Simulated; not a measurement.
# Neighbours in LuAsO₄, shell by shell

LuAsO₄ (space group I4₁/amd, No. 141), a = 6.914 Å and c = 6.203 Å. The picture shows the structure after relaxing cell and atoms with PBEsol with D3(BJ) dispersion.

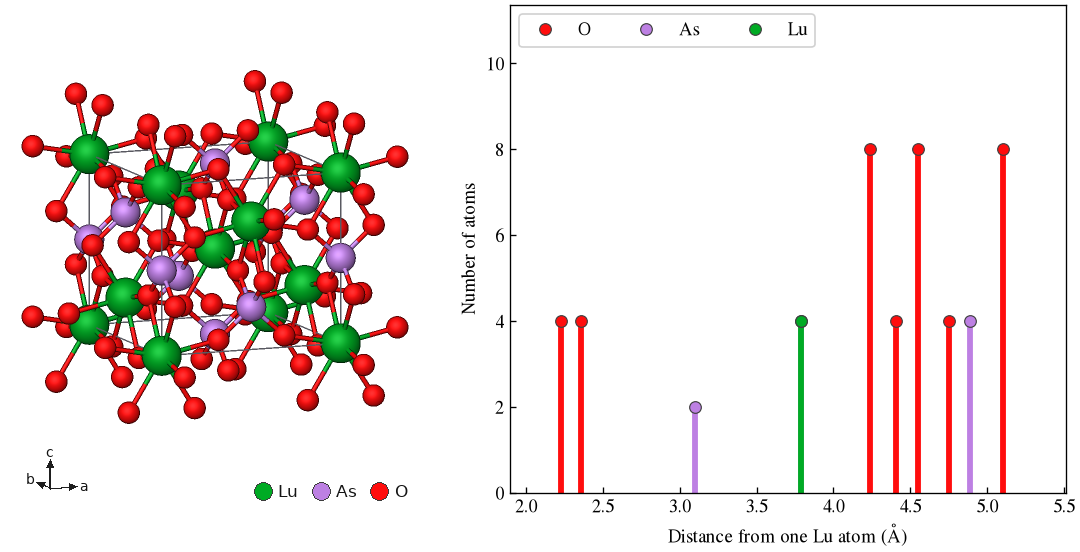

Counting outward from one Lu, the atoms come in shells: 4 O at 2.23 Å, 4 O at 2.36 Å, 2 As at 3.10 Å and 4 As at 3.79 Å. These are the distances at which a pair distribution function of the crystal peaks. The nearest other Lu atoms lie 3.79 Å away, 1.70 times as far as the first shell.

| distance (Å) | element | atoms |
| --- | --- | --- |
| 2.228 | O | 4 |
| 2.358 | O | 4 |
| 3.101 | As | 2 |
| 3.789 | As | 4 |
| 3.789 | Lu | 4 |
| 4.240 | O | 8 |
| 4.405 | O | 4 |
| 4.548 | O | 8 |
| 4.749 | O | 4 |
| 4.889 | As | 4 |
| 5.106 | O | 8 |

The run (cell relaxation, PBEsol+D3(BJ), LuAsO4, 12 atoms, k-mesh 4×4×4, cutoff 420 eV) took 29 s on 4 threads of Arm Neoverse V2, shared host.
